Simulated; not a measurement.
# V_Al in Al2O3 (R-3c): charge-transition levels and formation energies, part 2 of 3

Charge states of V_Al in Al2O3 (R-3c), set against the band edges. Model: a cell of 80 host atoms with 1 Al taken out.

Place-levels on PBEsol runs: charge-transition levels and formation energies with image-charge correction and potential alignment at the atomic sites; PAW set soft_1.

So far: The starting structure; What was run first.

## Step 3: Levels against the band edges, PBEsol

A charged cell interacts with its images and the background, and its potential has another zero than the host's. place-levels removes the first by a point-charge model, screened by the static dielectric constant since the ions have relaxed around the charge, and the second by comparing potentials at atoms far from the defect.

The host is a run of the defect-free crystal in the same cutoffs, grids and k-points, so that basis and sampling errors cancel in part in the differences. The host is run in a cell of 10 atoms on a matching mesh. Its band edges are searched through the zone by a band path, so the gap is smaller than, or equal to, that on the mesh. Chemical potentials are energies per atom of Al (fcc), run with the same functional and cutoff.

Input file levels.point.yaml:

```yaml
host:
  run: host.point.run
states: [qm3.point.run, qm2_M1.point.run, qm1.point.run, qm1_M2.point.run, q0_M1.point.run, q0_M3.point.run, qp1.point.run, qp1_M2.point.run]
geometry_from:
  qm3.point.run: qm3.relax.run
  qm2_M1.point.run: qm2_M1.relax.run
  qm1.point.run: qm1.relax.run
  qm1_M2.point.run: qm1_M2.relax.run
  q0_M1.point.run: q0_M1.relax.run
  q0_M3.point.run: q0_M3.relax.run
  qp1.point.run: qp1.relax_smeared.run
  qp1_M2.point.run: qp1_M2.relax.run
  host.point.run: host.relax.run
chemical_potentials:
  Al:
    energy: -524.554572
    dataset: <sha256 of the dataset>
epsilon: [3.29, 3.29, 3.26]
static_epsilon: [9.66, 9.66, 11.75]
vertical:
  - { from: qm3.point.run, to: qm3.point_neutral.run }
  - { from: qm1.point.run, to: qm1.point_neutral.run }
  - { from: qm1_M2.point.run, to: qm1_M2.point_neutral.run }
  - { from: qp1.point.run, to: qp1.point_neutral.run }
  - { from: qp1_M2.point.run, to: qp1_M2.point_neutral.run }
```

Run with:

```console
$ dft place-levels levels.point.yaml -- --threads 4 --pin off --max-ram 7536MiB
```

Output:

```text
[... repeated set-up lines and file paths are left out, and long positions are rounded to six places ...]
(+1/0) 0.000 eV above the valence edge (-0.033 eV without the band-filling correction), 6.038 eV under the conduction edge
(0/-1) 0.568 eV above the valence edge, 5.470 eV under the conduction edge
(-1/-2) 1.164 eV above the valence edge, 4.874 eV under the conduction edge
(-2/-3) 1.795 eV above the valence edge, 4.243 eV under the conduction edge
formation energy of charge +1: +12.385 eV with the Fermi level at the valence edge
formation energy of charge 0: +12.385 eV with the Fermi level at the valence edge
formation energy of charge -1: +12.953 eV with the Fermi level at the valence edge
formation energy of charge -2: +14.117 eV with the Fermi level at the valence edge
formation energy of charge -3: +15.912 eV with the Fermi level at the valence edge
vertical -3 to 0: no energy, since no alignment is typed
  the change from vertical[0].from (qm3.point.run) to vertical[0].to (qm3.point_neutral.run): by its potential at epsilon [3.29, 3.29, 3.26] it stands at 0.450 0.458 0.448, with an rms radius of about 3.9 Å (2.3 2.3 2.2 Å across the planes of the cell's [...]
vertical -1 to 0: no energy, since no alignment is typed
  the change from vertical[1].from (qm1.point.run) to vertical[1].to (qm1.point_neutral.run): by its potential at epsilon [3.29, 3.29, 3.26] it stands at 0.439 0.430 0.412, with an rms radius of about 3.6 Å (2.2 1.9 2.1 Å across the planes of the cell's [...]
vertical -1 to 0: no energy, since no alignment is typed
  the change from vertical[2].from (qm1_M2.point.run) to vertical[2].to (qm1_M2.point_neutral.run): by its spins about the atoms it stands at 0.350 0.348 0.350, with an rms radius of about 2.8 Å (1.6 1.6 1.6 Å across the planes of the cell's vectors); [...]
vertical +1 to 0: no energy, since no alignment is typed
  the change from vertical[3].from (qp1.point.run) to vertical[3].to (qp1.point_neutral.run): by its potential at epsilon [3.29, 3.29, 3.26] it stands at 0.223 0.232 0.226, with an rms radius of about 6.2 Å (3.6 3.6 3.5 Å across the planes of the cell's [...]
vertical +1 to 0: no energy, since no alignment is typed
  the change from vertical[4].from (qp1_M2.point.run) to vertical[4].to (qp1_M2.point_neutral.run): by its potential at epsilon [3.29, 3.29, 3.26] it stands at 0.420 0.347 0.467, with an rms radius of about 3.8 Å (2.1 2.4 2.1 Å across the planes of the cell's [...]
  edges by pbesol, gap 6.038 eV; the host is sampled to repeats of 19.09 Å
  the defect's cells are sampled to repeats of 19.09 Å, like sampling
  charge +1: -43301.6960 eV with its correction of -0.172 eV, at epsilon [9.66, 9.66, 11.75], aligned at sites: -0.4009 eV, mean over 29 atomic sites at or beyond 4.77 Å from the defect at [0.4260, 0.4260, 0.4260], with +0.000000 for the charge's moments and [...]
  states[7] (qp1_M2.point.run): levels filled in part (TS 0.005 eV): its energy is of no whole electron's
  charge 0: +0.000 eV for its dipole among its images, +0.000 omitted
  states[5] (q0_M3.point.run): levels filled in part (TS 0.006 eV): its energy is of no whole electron's
  charge -1: -43286.1509 eV with its correction of +0.555 eV, at epsilon [9.66, 9.66, 11.75], aligned at sites: -0.3259 eV, mean over 29 atomic sites at or beyond 4.77 Å from the defect at [0.4260, 0.4260, 0.4260], with +0.000000 for the charge's moments and [...]
  charge -2: -43277.4816 eV with its correction of +1.505 eV, at epsilon [9.66, 9.66, 11.75], aligned at sites: -0.2947 eV, mean over 29 atomic sites at or beyond 4.77 Å from the defect at [0.4260, 0.4260, 0.4260], with +0.000000 for the charge's moments and [...]
  states[1] (qm2_M1.point.run): levels filled in part (TS 0.005 eV): its energy is of no whole electron's
  charge -3: -43268.1810 eV with its correction of +2.864 eV, at epsilon [9.66, 9.66, 11.75], aligned at sites: -0.2682 eV, mean over 29 atomic sites at or beyond 4.77 Å from the defect at [0.4260, 0.4260, 0.4260], with +0.000000 for the charge's moments and [...]
  charge +1: states[6] (qp1.point.run) stands 0.332 eV higher, with a moment of 0.00 μB against 2.00
  states[6] (qp1.point.run): levels filled in part (TS 0.013 eV): its energy is of no whole electron's
  charge 0: states[4] (q0_M1.point.run) stands 0.059 eV higher, with a moment of 1.00 μB against 3.00
  states[4] (q0_M1.point.run): levels filled in part (TS 0.003 eV): its energy is of no whole electron's
  charge -1: states[2] (qm1.point.run) stands 0.196 eV higher, with a moment of 0.00 μB against 2.00
  states[2] (qm1.point.run): levels filled in part (TS 0.008 eV): its energy is of no whole electron's
  of states[7] (qp1_M2.point.run): it parts from the run at its places by a charge that spreads by about 2.4 Å along one vector (1.4 Å or more is wide), by its potential at epsilon [3.29, 3.29, 3.26], taken for that of held ions (one typed too small widens [...]
  of states[5] (q0_M3.point.run): its displacements don't fall off away from the defect: farther atoms stand 0.014 Å off the host's places. [...]
  of states[3] (qm1_M2.point.run): it parts from the run at its places by a charge that spreads by about 1.6 Å along one vector (1.4 Å or more is wide), by the spins about the atoms, where the cell does not tell a trapped carrier from a band state. [...]
  of states[1] (qm2_M1.point.run): how wide its charge is, is not read beside other atoms or cores, and a band state would take no correction. [...]
  of states[0] (qm3.point.run): it parts from the run at its places by a charge that spreads by about 2.3 Å along one vector (1.4 Å or more is wide), by its potential at epsilon [3.29, 3.29, 3.26], taken for that of held ions (one typed too small widens it), [...]
  of states[6] (qp1.point.run): it parts from the run at its places by a charge that spreads by about 3.6 Å along one vector (1.4 Å or more is wide), by its potential at epsilon [3.29, 3.29, 3.26], taken for that of held ions (one typed too small widens it), [...]
  of states[2] (qm1.point.run): it parts from the run at its places by a charge that spreads by about 2.2 Å along one vector (1.4 Å or more is wide), by its potential at epsilon [3.29, 3.29, 3.26], taken for that of held ions (one typed too small widens it), [...]
  of vertical[0].from (qm3.point.run): it parts from the run at its places by a charge that spreads by about 2.3 Å along one vector (1.4 Å or more is wide), by its potential at epsilon [3.29, 3.29, 3.26], taken for that of held ions (one typed too small [...]
  vertical[0].to (qm3.point_neutral.run): levels filled in part (TS 0.013 eV): its energy is of no whole electron's
  of vertical[0].to (qm3.point_neutral.run): its moments are held at its close (magnetization.spin_locking), by a field of 0.032 eV a Bohr magneton, and its energy and levels are of the state that this holds: a run that lets them go can end lower
  vertical[1].from (qm1.point.run): levels filled in part (TS 0.008 eV): its energy is of no whole electron's
  of vertical[1].from (qm1.point.run): it parts from the run at its places by a charge that spreads by about 2.2 Å along one vector (1.4 Å or more is wide), by its potential at epsilon [3.29, 3.29, 3.26], taken for that of held ions (one typed too small [...]
  vertical[1].to (qm1.point_neutral.run): levels filled in part (TS 0.009 eV): its energy is of no whole electron's
  of vertical[1].to (qm1.point_neutral.run): its moments are held at its close (magnetization.spin_locking), by a field of 0.048 eV a Bohr magneton, and its energy and levels are of the state that this holds: a run that lets them go can end lower
  of vertical[2].from (qm1_M2.point.run): it parts from the run at its places by a charge that spreads by about 1.6 Å along one vector (1.4 Å or more is wide), by the spins about the atoms, where the cell does not tell a trapped carrier from a band state. [...]
  vertical[2].to (qm1_M2.point_neutral.run): levels filled in part (TS 0.009 eV): its energy is of no whole electron's
  of vertical[2].to (qm1_M2.point_neutral.run): it set out from the moments of a save, which an earlier run chose (saved_moments_taken)
  vertical[3].from (qp1.point.run): levels filled in part (TS 0.013 eV): its energy is of no whole electron's
  of vertical[3].from (qp1.point.run): its displacements don't fall off away from the defect: farther atoms stand 0.017 Å off the host's places. [...]
  vertical[3].to (qp1.point_neutral.run): levels filled in part (TS 0.007 eV): its energy is of no whole electron's
  of vertical[3].to (qp1.point_neutral.run): its displacements don't fall off away from the defect: farther atoms stand 0.017 Å off the host's places. [...]
  vertical[4].from (qp1_M2.point.run): levels filled in part (TS 0.005 eV): its energy is of no whole electron's
  of vertical[4].from (qp1_M2.point.run): its displacements don't fall off away from the defect: farther atoms stand 0.016 Å off the host's places. [...]
  vertical[4].to (qp1_M2.point_neutral.run): levels filled in part (TS 0.003 eV): its energy is of no whole electron's
  of vertical[4].to (qp1_M2.point_neutral.run): its displacements don't fall off away from the defect: farther atoms stand 0.016 Å off the host's places. [...]
```

Elapsed: 1.6 s, on 4 threads of Intel Xeon Platinum 8259CL at 2.50GHz (Skylake/Cascade Lake), shared host.

Under PBEsol the gap is 6.04 eV, (+1/0) 0.00 (with band filling), (0/−1) 0.57, (−1/−2) 1.16, (−2/−3) 1.80 eV.

Levels between the charges placed, in eV above the valence top:

|  | gap (eV) | (+1/0) | (0/−1) | (−1/−2) | (−2/−3) |
| --- | --- | --- | --- | --- | --- |
| PBEsol | 6.04 | 0.00 | 0.57 | 1.16 | 1.80 |

Corrections by state:

| charge | moment (μB) | image terms and alignment (eV) | band filling (eV) | ε used | over the lowest of its charge, as the program ranks them, band filling apart (eV) |
| --- | --- | --- | --- | --- | --- |
| +1 | 2.0 | -0.172 | -0.033 | principal values (9.66, 9.66, 11.75) | 0.000 |
| 0 | 3.0 | 0.000 | - | - | 0.000 |
| −1 | 2.0 | 0.555 | - | principal values (9.66, 9.66, 11.75) | 0.000 |
| −2 | 1.0 | 1.505 | - | principal values (9.66, 9.66, 11.75) | 0.000 |
| −3 | 0.0 | 2.864 | - | principal values (9.66, 9.66, 11.75) | 0.000 |
| +1 | 0.0 | -0.206 | - | principal values (9.66, 9.66, 11.75) | 0.332 |
| 0 | 1.0 | 0.000 | - | - | 0.059 |
| −1 | 0.0 | 0.560 | - | principal values (9.66, 9.66, 11.75) | 0.196 |

The charged structures listed were also run neutral, and place-levels reads from each pair, by the potential or the spins, how wide the charge is by which they differ; that can be the carrier of either run.

| charge | rms radius (Å) | spread where it is widest against the cell (Å) | wide from (Å) | reading |
| --- | --- | --- | --- | --- |
| +1 | 3.8 | 2.37 | 1.36 | wide |
| −1 | 2.8 | 1.62 | 1.36 | wide |
| −3 | 3.9 | 2.32 | 1.36 | wide |

The neutral runs of these pairs need not share the spin of the lowest neutral state, and very wide values only mean spread over the cell.

From the program's caveats on the states, each cut to its opening words:

- charge +1 (2 μB): it parts from the run at its places by a charge that spreads by about 2.4 Å along one vector (1.4 Å or more is wide), by its potential at epsilon [3.29, 3.29, [...]
- charge +1 (2 μB): a band-filling correction moves a carrier to the host's band edge, which changes its energy by -0.033 eV
- charge +1 (2 μB): its displacements don't fall off away from the defect: farther atoms stand 0.016 Å off the host's places
- charge +1 (2 μB): its moments are held at its close (magnetization.spin_locking), by a field of 0.050 eV a Bohr magneton, and its energy and levels are of the state that this [...]
- charge 0 (3 μB): its displacements don't fall off away from the defect: farther atoms stand 0.014 Å off the host's places
- charge −1 (2 μB): it parts from the run at its places by a charge that spreads by about 1.6 Å along one vector (1.4 Å or more is wide), by the spins about the atoms, where the [...]
- charge −2 (1 μB): how wide its charge is, is not read beside other atoms or cores, and a band state would take no correction
- charge −3: it parts from the run at its places by a charge that spreads by about 2.3 Å along one vector (1.4 Å or more is wide), by its potential at epsilon [3.29, 3.29, [...]
- charge +1: it parts from the run at its places by a charge that spreads by about 3.6 Å along one vector (1.4 Å or more is wide), by its potential at epsilon [3.29, 3.29, [...]
- charge +1: its displacements don't fall off away from the defect: farther atoms stand 0.017 Å off the host's places
- charge −1: it parts from the run at its places by a charge that spreads by about 2.2 Å along one vector (1.4 Å or more is wide), by its potential at epsilon [3.29, 3.29, [...]

The host's formation energy from the elements is -3.093 eV per atom; it sets how far the chemical potentials can move.

Limit set by the element alone; other compounds of these elements are not counted. Chemical potentials from the elements' reference states: Al 0.00 eV, O -5.15 eV. Formation energy by charge state (Al-rich; gap 6.04 eV):

| charge | at valence top (eV) | at conduction bottom (eV) | correction included (eV) |
| --- | --- | --- | --- |
| +1 | 12.38 | 18.42 | -0.21 |
| 0 | 12.38 | 12.38 | 0.00 |
| −1 | 12.95 | 6.91 | 0.55 |
| −2 | 14.12 | 2.04 | 1.50 |
| −3 | 15.91 | -2.20 | 2.86 |

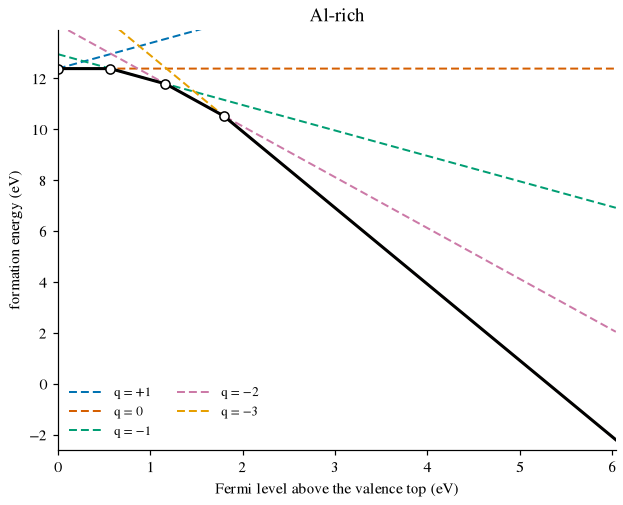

Formation energy against Fermi level; the thick line follows the lowest charge state and circles mark the transition levels.

Limit set by the element alone; other compounds of these elements are not counted. Chemical potentials from the elements' reference states: O 0.00 eV, Al -7.73 eV. Formation energy by charge state (O-rich; gap 6.04 eV):

| charge | at valence top (eV) | at conduction bottom (eV) | correction included (eV) |
| --- | --- | --- | --- |
| +1 | 4.65 | 10.69 | -0.21 |
| 0 | 4.65 | 4.65 | 0.00 |
| −1 | 5.22 | -0.82 | 0.55 |
| −2 | 6.38 | -5.69 | 1.50 |
| −3 | 8.18 | -9.94 | 2.86 |

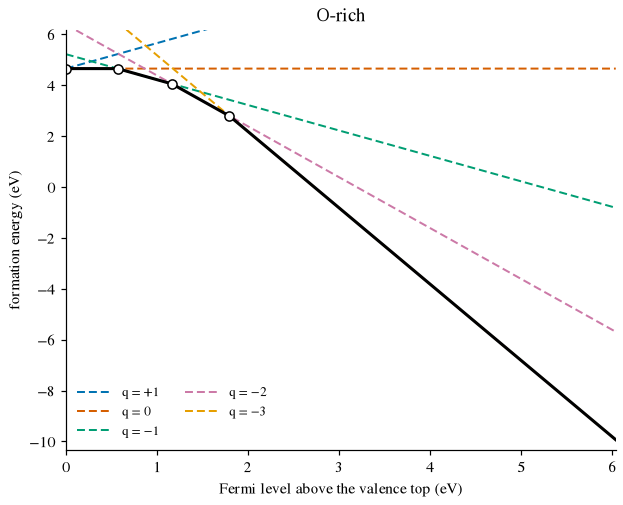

Formation energy against Fermi level; the thick line follows the lowest charge state and circles mark the transition levels.

(Continued in part 3 of 3.)

[Logs are printed without paths, hosts, clocks, repeated set-up lines and the standing remarks that a program may print on its own settings, such as how far it seeks lower states.]

[Hosts, paths, dates, database ids (printed as entryN), source tags and the programs' standing remarks are cut or masked in the printed files.]

[Where a table of states has a column of steps, it counts the stored structures, which are thinned; the runs took as many ionic steps or more.]

[A defect's name tells the site on which it was built; relaxed atoms can leave that site.]

[For some hosts the program warned that the k-mesh of the response run may be too coarse for force constants and the static dielectric constant; such warnings are not shown here.]
